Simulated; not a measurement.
MoS2: single-point calculation

- system: MoS2 (R3m, 3 atoms in the cell)
- method: DFT, PBE, plane waves, PAW, spin-polarised

The structure derives from an entry of the Crystallography Open Database.

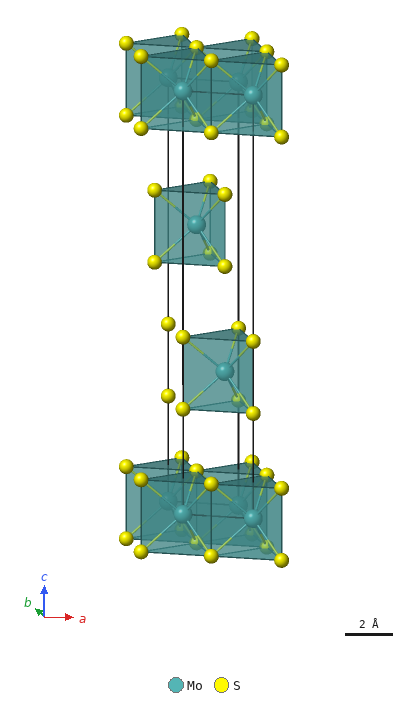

*The structure (polyhedral view of the cell 3 times as large as that of the calculation, set on its symmetry axes, seen slightly off an axis; polyhedra are completed across the faces of the cell). An atom can appear more than once, as a periodic image.*

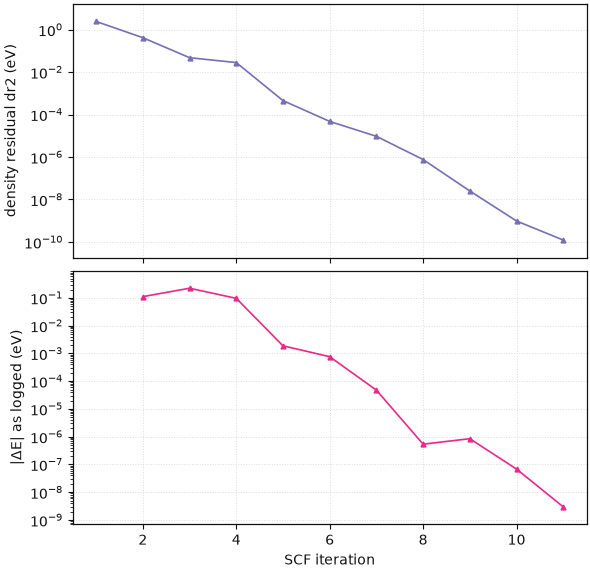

*Convergence of the self-consistent field: density residual dr2 and size of the energy change against the SCF iteration.*

The residual falls at every step.

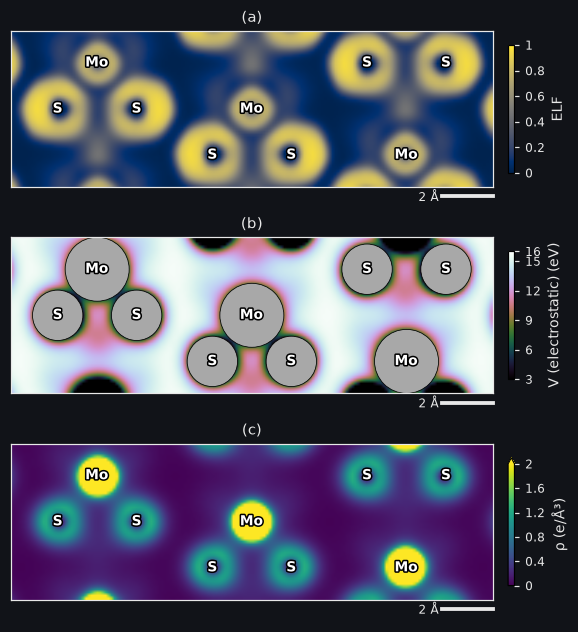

*(a) ELF; (b) electrostatic potential energy of an electron; (c) valence charge density (pseudo) on the (110) plane of the conventional cell. Grey discs, where drawn, cover atomic cores.*

The section cuts through Mo and S sites. Mo–S (2.40 Å): ρ at the midpoint is about 0.61 e/Å³; the ELF is about 0.45 at the midpoint. Away from the nuclei the density in this plane falls to 0.01 e/Å³ at its lowest. The strong features right at Mo lie inside the PAW spheres (semicore, d or f shells) and say nothing about bonding. Outside the cores the potential energy rises away from the atoms and is highest about 2.3 Å from the nearest atoms; outside the discs it spans about 12 eV, and its zero is arbitrary. In a PAW calculation such maps are meaningful between the atoms, not at the nuclei.

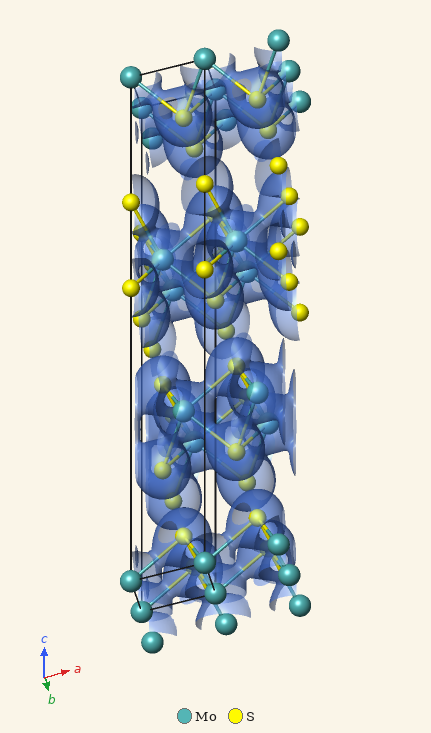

*Isosurface of the valence pseudo-density at 0.5 e/Å³ (blue), seen at an oblique angle. Sticks mark near contacts. The outline is the cell set on symmetry axes.*

At this value the density is joined into sheets; it holds about 70 % of the electrons treated as valence (semicore included). On the grid the lowest density along these lines, outside the cores, is 0.61 e/Å³ (Mo–S, 2.40 Å).

The input that produced these results follows, with the program's output.

### Input file
```yaml
crystal:
  lattice:
    - [1.580988204314, 0.9127839653298, 6.127292508776]
    - [-1.580988204314, 0.9127839653298, 6.127292508776]
    - [-1.045222961731e-34, -1.82556793071, 6.127292508769]
  atoms:
    - { symbol: Mo, position: [6.18035876622e-06, 6.18035876622e-06, 6.18035876622e-06], spin: 0.2 }
    - { symbol: S, position: [0.7516968194436, 0.7516968194436, 0.7516968194436], spin: 0.2 }
    - { symbol: S, position: [0.5815970001976, 0.5815970001976, 0.5815970001976], spin: 0.2 }
basis:
  ecutwfc: 420
  ecutrho_ratio: 4
kpoints:
  mp_grid: { grid: [8, 8, 8] }
hamiltonian:
  xc: pbe
scf:
  occupations: { method: gaussian, width: 0.05 }
output:
  forces: true
  stress: true
  write_density: true
  write_potential: true
  elf: true
  volumetric_format: npy
magnetization:
  spin_polarized: true
```

Launched with:
```bash
dft run input.yaml --threads 4 --pin off --max-ram 8192MiB --backend cpu --events-out ev --progress --plain --runs-dir out
```

### What the program printed
```
basis.fft_grid_basis auto: the FFT boxes are laid along the combinations [[1, -1, 0], [0, 1, 0], [0, -1, 1]] of the cell's own vectors, 3.162, 6.393 and 3.162 Å long. The dense box has 24×45×24 points. Along the cell's own vectors, as sized, it would have 45×45×45, 3.52 times as many. Of the 6 symmetry operations that the crystal satisfies within crystal.symmetry.tolerance (time reversal apart; of a slab, those that keep its plane) the dense box along the cell's own vectors carries 6, and the one as laid loses 4 of those. basis.fft_grid_basis: typed keeps the cell's own vectors: state it where this run's energies or levels are differenced outside the engine with another run's, or held beside a run that keeps those vectors. Those combinations have planes normal to reciprocal vector 3, as the cell's own vectors have. Each planar average written beside output.write_density, output.write_potential has a row for each plane of the box: 24. The volumetric files lie along those combinations, not along the cell's own vectors: a cube or XSF file states them, and fields.json those of NumPy files.
Engine: dft, aarch64-unknown-linux-gnu
Pseudopotentials: kind: paw
Pseudopotential: Mo, paw, valence charge 14, recommended cutoff 420 eV (normal), Mo.paw
Pseudopotential: S, paw, valence charge 6, recommended cutoff 420 eV (normal), S.paw
Functional definition: PBE
  parameter kappa = 0.804
  parameter beta = 0.06672455060314922
  exchange = pbe_x(kappa = kappa, mu = beta*pi^2/3)
  correlation = pbe_c(beta = beta)
Crystal: 3 atoms, lattice volume = 53.054 Å³
Basis set: ecut = 420 eV, 1011 PW (Γ), FFT grids on a1−a2, a2, −a2+a3, exchange–correlation on 48×90×48 points (8 copies of the dense FFT grid, shifted against one another)
Bands: 18, of which v1, the nominal top of the filled ones, is band 13 counted from 1 (12 counted from 0)
Symmetry: 6 space group operations
Space group: R3m (ITA 160), of the structure as read, at distance tolerance 3.8e-5 Å
Magnetic group: BNS 160.65 (UNI 1295), of the structure as read, at distance tolerance 3.8e-5 Å
k-points: 65 of 512 (time reversal used)
Non-local potential: Mo, projectors of the file, l = 0: 3, l = 1: 2, l = 2: 2, l = 3: 1
Non-local potential: S, projectors of the file, l = 0: 2, l = 1: 2, l = 2: 2
PAW form: soft (Blöchl's): semilocal exchange-correlation on the pseudo side does not see the compensation charge
PAW one-centre angular grid: Mo, 590 points (default); XC on 64 Gauss nodes
PAW one-centre angular grid: S, 110 points (default); XC on 64 Gauss nodes
Initial density: superposition of atomic densities (chi_scale 0.1, normalization cell)
Starting moments: Σ|m| = 0.6 μB on 3 of 3 sites
Initial wavefunctions: pseudopotential atomic-orbital guess
Functional: x = pbe(κ = 0.804, μ = 0.2195149727645171), c = pbe(β = 0.06672455060314922)
SCF iter   1: F=—  HF=-6762.554074 eV  |F-HF|=—  |Δ(HF+E_count)|=         —  Δρ=3.27e-2 (↑3.27e-2 ↓3.05e-2)  dr2=2.42e0  dr2_m=2.64e-2  M=0.000 μB ∫|m|=0.011 μB  β_m=0.30  ethr=3.10e-3  ⟨swp⟩=6.0  Hψ=13038  notcnv=0
Mixer restart at iter 1: flushing history
preconditioner: auto → none  [insulator: Δε(μ)=0.689 eV  Ē_g=9.402 eV  σ=0.050 eV  W_gap=1.00  n_scr=16 (ndim 8)  ℏωp=21.6 eV  f_vac=0.000  D(μ)=0.00/eV (n_scr^D=0)  ε∞_Penn≈6.3]
SCF iter   2: F=—  HF=-6762.442748 eV  |F-HF|=—  |Δ(HF+E_count)|=   1.11e-1  Δρ=1.67e-2 (↑1.67e-2 ↓1.56e-2)  dr2=4.16e-1  dr2_m=1.29e-2  M=0.000 μB ∫|m|=0.008 μB  β_m=0.40  ethr=3.10e-3  ⟨swp⟩=2.5  Hψ=5407  notcnv=0  defer=130
SCF iter   3: F=—  HF=-6762.665836 eV  |F-HF|=—  |Δ(HF+E_count)|=   2.23e-1  Δρ=6.79e-3 (↑6.79e-3 ↓6.57e-3)  dr2=4.76e-2  dr2_m=2.55e-3  M=0.000 μB ∫|m|=0.004 μB  β_m=0.54  ethr=1.60e-3  ⟨swp⟩=2.1  Hψ=3802  notcnv=0  defer=130
SCF iter   4: F=—  HF=-6762.762352 eV  |F-HF|=—  |Δ(HF+E_count)|=   9.65e-2  Δρ=2.50e-3 (↑2.41e-3 ↓2.50e-3)  dr2=2.80e-2  dr2_m=1.66e-4  M=0.000 μB ∫|m|=0.001 μB  β_m=0.45  ethr=1.83e-4  ⟨swp⟩=3.3  Hψ=4976  notcnv=0  defer=130
SCF iter   5: F=—  HF=-6762.760472 eV  |F-HF|=—  |Δ(HF+E_count)|=   1.88e-3  Δρ=4.68e-4 (↑4.62e-4 ↓4.68e-4)  dr2=4.54e-4  dr2_m=1.53e-6  M=0.000 μB ∫|m|=0.000 μB  β_m=0.68  ethr=1.08e-4  ⟨swp⟩=1.9  Hψ=3518  notcnv=0  defer=130
SCF iter   6: F=—  HF=-6762.761233 eV  |F-HF|=—  |Δ(HF+E_count)|=   7.62e-4  Δρ=1.19e-4 (↑1.11e-4 ↓1.19e-4)  dr2=4.75e-5  dr2_m=9.51e-8  M=0.000 μB ∫|m|=0.000 μB  β_m=0.80  ethr=1.75e-6  ⟨swp⟩=2.0  Hψ=3492  notcnv=0  defer=130
SCF iter   7: F=—  HF=-6762.761281 eV  |F-HF|=—  |Δ(HF+E_count)|=   4.76e-5  Δρ=3.77e-5 (↑3.68e-5 ↓3.77e-5)  dr2=9.45e-6  dr2_m=3.37e-9  M=0.000 μB ∫|m|=0.000 μB  β_m=0.63  ethr=1.83e-7  ⟨swp⟩=2.3  Hψ=3420  notcnv=0  defer=130
SCF iter   8: F=—  HF=-6762.761282 eV  |F-HF|=—  |Δ(HF+E_count)|=   5.37e-7  Δρ=1.52e-5 (↑1.45e-5 ↓1.52e-5)  dr2=7.63e-7  dr2_m=2.74e-9  M=0.000 μB ∫|m|=0.000 μB  β_m=0.58  ethr=3.64e-8  ⟨swp⟩=2.0  Hψ=3257  notcnv=0  defer=130
SCF iter   9: F=—  HF=-6762.761282 eV  |F-HF|=—  |Δ(HF+E_count)|=   8.46e-7  Δρ=2.99e-6 (↑2.99e-6 ↓2.98e-6)  dr2=2.52e-8  dr2_m=3.50e-10  M=0.000 μB ∫|m|=0.000 μB  β_m=0.65  ethr=2.93e-9  ⟨swp⟩=2.1  Hψ=3440  notcnv=0  defer=130
SCF iter  10: F=—  HF=-6762.761282 eV  |F-HF|=—  |Δ(HF+E_count)|=   6.82e-8  Δρ=6.29e-7 (↑6.29e-7 ↓5.46e-7)  dr2=9.74e-10  dr2_m=2.46e-11  M=0.000 μB ∫|m|=0.000 μB  β_m=0.75  ethr=9.68e-11  ⟨swp⟩=2.1  Hψ=3853  notcnv=0  defer=130
SCF iter  11: F=-6762.761282 eV  HF=-6762.761282 eV  |F-HF|=1.01e-10  |Δ(HF+E_count)|=   2.97e-9  Δρ=2.00e-7 (↑2.00e-7 ↓1.77e-7)  dr2=1.23e-10  dr2_m=1.61e-12  M=0.000 μB ∫|m|=0.000 μB  ethr=3.75e-12  ⟨swp⟩=10.8  Hψ=14486  notcnv=0
SCF 1 converged in 11 iterations: F = -6762.761282 eV  dr2 = 1.23e-10
  greatest PAW one-centre occupation: 0.998 electrons in one spin orbital (limit 2), on the Mo atom at site 0 (counted from 0), in its partial waves of l = 0
WARN: the starting moments were not kept: the SCF closed with an absolute magnetisation of 1.4e-6 μB, where they sum to 0.6 μB in size (3 sites). That is at most 0.1 of that sum. Measured as dr2_m measures the in/out step, that magnetisation stands 1.9e-13 eV from none, at or under the dr2_threshold of 1.0e-7 eV: it is no larger than a step whose dr2_m would equal this threshold. The system may hold no moment; this SCF shows only that its start led to no more than that. To try another start: raise the starting moments (crystal.atoms[].spin, magnetization.per_species, magnetization.initial_magnetization, or on a non-collinear deck that types none of these the spinor_matrix: blocks that start its atoms; where the total moment is fixed, keep their sum and leave initial_magnetization as it is; typed ones take the place of any that the run laid by itself, positive ones on a crystal's lanthanoids without a Hubbard term where scf.initial_density.shell_occupations: [] is typed) or, if the notice of its spin-set hold's release reads "site moments contracting" or "site moments show no strong build", lengthen the hold (scf.mixing.spin_hold: { on: { confirm: 4 } }). Each may lead to a state that holds a moment. A second SCF, from the converged charge density, with the starting moments and any scf.initial_density.shell_occupations laid on it anew, would have followed, and was not run: the deck does not ask for one (magnetization.retry_lost_moments is false, the default). To let it run, set magnetization.retry_lost_moments: true and run the deck again, where that key's refused combinations let it; where memory then withholds it, that run's warning says so.
SCF converged after 11 iterations
Magnetization: 0.0000 μB (13.0000 up, 13.0000 down)
Absolute magnetization: 0.0000 μB (∫|ρ↑−ρ↓|, with the PAW one-centre terms)
Spin contamination: 0.0000 ħ² per cell (⟨S²⟩ above its minimum at these occupations)
Per-site moments (μB) at R_I (Å): [(2.603375685427529e-7, 0.991318731029827), (-6.039856598915034e-9, 0.991318731029827), (-4.815661901869767e-9, 0.9915745809664602)]
Free energy (F): -6762.761282 eV
Harris-Foulkes:  -6762.761282 eV  (|F-HF|=1.01e-10)
Internal energy: -6762.761282 eV  (E = F + TS)
E sigma→0 (E₀):  -6762.761282 eV
Fermi energy:    11.589008 eV
--- Per-component energies (eV) ---
  E_band       = -152.261484
  E_kinetic    = 656.573371
  E_local      = -1940.128367  (includes V_loc(G=0)·N_el)
  E_nonlocal   = 199.234898
  E_hartree    = 745.404585
  E_xc         = -378.767622
  E_vxc        = -405.371215  (∫ρ·V_xc dr)
  E_paw        = -4401.560427  (= ΣΔE_a)
  E_vpaw       = -153.379806  (= ΣTr[D̂ρ^β])
  E_aug_tail   = 0.000040  (compensation charges beyond the density's cutoff)
  E_ewald      = -1643.517761
  E_smearing   = -0.000000  (= −TS)
  E_closure    = -0.000000  (closes the sum)
  Σ components = -6762.761282   (vs F -6762.761282, Δ=0.00e0)
--- Forces (eV/Å), atoms counted from 1 ---
  atom   1  Mo     0.00000000    -0.00000000     0.00053048
  atom   2  S     -0.00000000     0.00000000    -0.00140749
  atom   3  S      0.00000000    -0.00000000     0.00087155
  max |Σ_I F_I| component: 5.46e-6 eV/Å
--- Stress (GPa, compression-positive) ---
        2.949210       0.000000      -0.000000
        0.000000       2.949210      -0.000000
       -0.000000      -0.000000       2.956386
  P = ⅓ Tr σ = 2.9516 GPa (29.516 kbar)
--- Band table (eV; the first three rows and the last of 130) ---
  k-point 0 ↑: bands = ["-50.4488", "-24.6032", "-24.3706", "-24.3706", "-3.9400", "-2.2526", "4.1489", "7.7920", "7.7920", "8.8865", "8.8865", "9.8715", "9.9114", "13.1315", "13.1315", "13.5075", "13.5075", "16.6345"]
  k-point 1 ↑: bands = ["-50.4428", "-24.5915", "-24.4303", "-24.3842", "-3.7012", "-2.1771", "4.4244", "7.3077", "8.0374", "8.1480", "8.5326", "9.8139", "10.1020", "12.8319", "13.0951", "13.2661", "13.5034", "17.6333"]
  k-point 2 ↑: bands = ["-50.4284", "-24.5722", "-24.5630", "-24.4167", "-3.0656", "-1.9770", "4.9355", "6.4711", "7.0197", "7.8685", "8.6571", "9.4416", "9.5806", "12.2965", "12.8700", "13.7010", "14.0886", "18.4362"]
  k-point 64 ↓: bands = ["-50.4488", "-24.6034", "-24.3706", "-24.3706", "-3.6534", "-2.7232", "5.2201", "7.5295", "7.7749", "7.7749", "8.9196", "8.9196", "11.0961", "13.2365", "13.2365", "13.3608", "13.3608", "16.7415"]
```

### File rho_z.tsv
```
# z_ang	rho[e/angstrom^3]	rho_spin[e/angstrom^3]
# format = dft-planar-average/11
# lattice	1.580988204	0.912783965	6.127292509
# lattice	-1.580988204	0.912783965	6.127292509
# lattice	-0.000000000	-1.825567931	6.127292509
# sites	3
# site	42	-0.000000000	-0.000000000	0.000113607
# site	16	-0.000000000	-0.000000000	13.817598872
# site	16	-0.000000000	-0.000000000	10.690844827
0.000000	7.308366e-1	-4.144913e-8
0.266394	6.836930e-1	-3.682429e-8
0.532789	6.177478e-1	-3.208640e-8
0.799183	5.359333e-1	-2.879689e-8
1.065578	4.466004e-1	-2.874583e-8
1.331972	3.641013e-1	-3.264764e-8
1.598367	3.030253e-1	-3.903394e-8
1.864761	2.713244e-1	-4.530121e-8
2.131155	2.675175e-1	-4.983285e-8
2.397550	2.827466e-1	-5.288187e-8
2.663944	3.068479e-1	-5.550048e-8
2.930339	3.335178e-1	-5.811210e-8
3.196733	3.600542e-1	-6.018860e-8
3.463128	3.857041e-1	-6.070137e-8
3.729522	4.108248e-1	-5.911114e-8
3.995916	4.358471e-1	-5.627196e-8
4.262311	4.630183e-1	-5.349717e-8
4.528705	4.980364e-1	-5.078463e-8
4.795100	5.462591e-1	-4.733352e-8
5.061494	6.072273e-1	-4.372310e-8
5.327889	6.721322e-1	-4.200219e-8
5.594283	7.261514e-1	-4.301021e-8
5.860677	7.559587e-1	-4.475937e-8
6.127072	7.565401e-1	-4.448537e-8
```

### File v_z.tsv
```
# z_ang	v_es[eV]	v_tot_up[eV]	v_tot_dn[eV]
# format = dft-planar-average/11
# xc	pbe
# density_cutoff_ev	1680
# datasets	Mo=:simpson_from_first_knot:soft	S=:simpson_from_first_knot:soft
# lattice	1.580988204	0.912783965	6.127292509
# lattice	-1.580988204	0.912783965	6.127292509
# lattice	-0.000000000	-1.825567931	6.127292509
# sites	3
# site	42	-0.000000000	-0.000000000	0.000113607
# site	16	-0.000000000	-0.000000000	13.817598872
# site	16	-0.000000000	-0.000000000	10.690844827
0.000000	2.344109e0	-8.962418e0	-8.962419e0
0.266394	3.399368e0	-7.476523e0	-7.476524e0
0.532789	4.543163e0	-5.887284e0	-5.887285e0
0.799183	5.741121e0	-4.271364e0	-4.271365e0
1.065578	6.980318e0	-2.676921e0	-2.676921e0
1.331972	8.177183e0	-1.208015e0	-1.208016e0
1.598367	9.178062e0	-4.582747e-2	-4.582880e-2
1.864761	9.778124e0	5.732867e-1	5.732853e-1
2.131155	9.849663e0	5.187999e-1	5.187982e-1
2.397550	9.442782e0	-1.422648e-1	-1.422667e-1
2.663944	8.727779e0	-1.220781e0	-1.220783e0
2.930339	7.822987e0	-2.563383e0	-2.563385e0
3.196733	6.766119e0	-4.066674e0	-4.066676e0
3.463128	5.625693e0	-5.596703e0	-5.596704e0
3.729522	4.534976e0	-7.014167e0	-7.014168e0
3.995916	3.583645e0	-8.261050e0	-8.261051e0
4.262311	2.752768e0	-9.354425e0	-9.354426e0
4.528705	2.013107e0	-1.030160e1	-1.030160e1
4.795100	1.406119e0	-1.105648e1	-1.105648e1
5.061494	9.933687e-1	-1.154298e1	-1.154298e1
5.327889	7.792205e-1	-1.171341e1	-1.171341e1
5.594283	7.517526e-1	-1.155817e1	-1.155817e1
5.860677	9.600119e-1	-1.106781e1	-1.106781e1
6.127072	1.490663e0	-1.020115e1	-1.020115e1
```

### Summary

| quantity | value |
| --- | --- |
| outcome | converged |
| space group (tolerance 0.01 Å) | R3m (160) |
| electrons treated | 26 |
| free energy | −6762.7613 eV |
| Fermi energy | 11.589 eV |
| gap on the k-point mesh | 0.99 eV |
| net moment of the cell | 0.00 μB |
| integrated absolute moment | 0.00 μB |
| pressure | 2.95 GPa |
| largest force (length of the vector) | 0.001 eV/Å |
| hardware | 4 threads of Arm Neoverse V1, 24 GiB of memory available, shared host |
| wall time | 6.2 s (CPU time 24 s) |
| peak memory | 0.46 GiB |

### Remarks

Settings chosen away from the usual ones: magnetization = {"spin_polarized": true}. Warnings of the run: some starting moments were not kept.
